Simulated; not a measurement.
# KCl: the dielectric function

Sylvite (KCl), space group Fm3̄m (No. 225); a = 6.293 Å. The response was computed with r²SCAN, from independent transitions between the bands, on a mesh of 10 × 10 × 10 k-points with the bands interpolated in between, with Gaussian lines of 0.17 eV full width.

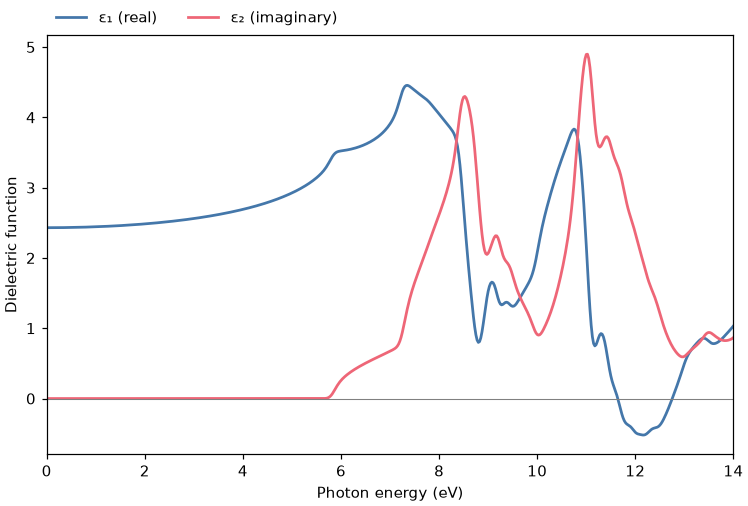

The curve of ε₁ starts from ε∞ = 2.43, which gives a refractive index of 1.56 for light well below the gap. ε₂ is largest at 11.0 eV, where it reaches 4.90, with a further clear peak at 8.5 eV. ε₁ is negative from 11.6 to 12.8 eV; at normal incidence a surface reflects 18 to 27 % of that light. The smallest vertical gap is 5.83 eV.

The attraction between electron and hole is left out; with a gap this wide it binds excitons that shape the first part of a measured spectrum. Local fields are left out too. Since r²SCAN tends to underestimate gaps, a measured spectrum probably starts at higher energy, and what the run absorbs below the true gap is an error of the functional.

Cost of the run (SCF, optical response and bands, r2SCAN, KCl, 2 atoms, k-mesh 6×6×6, cutoff 500 eV, dense mesh 10×10×10): 11 s of wall time on 4 threads of Arm Neoverse V2, shared host.
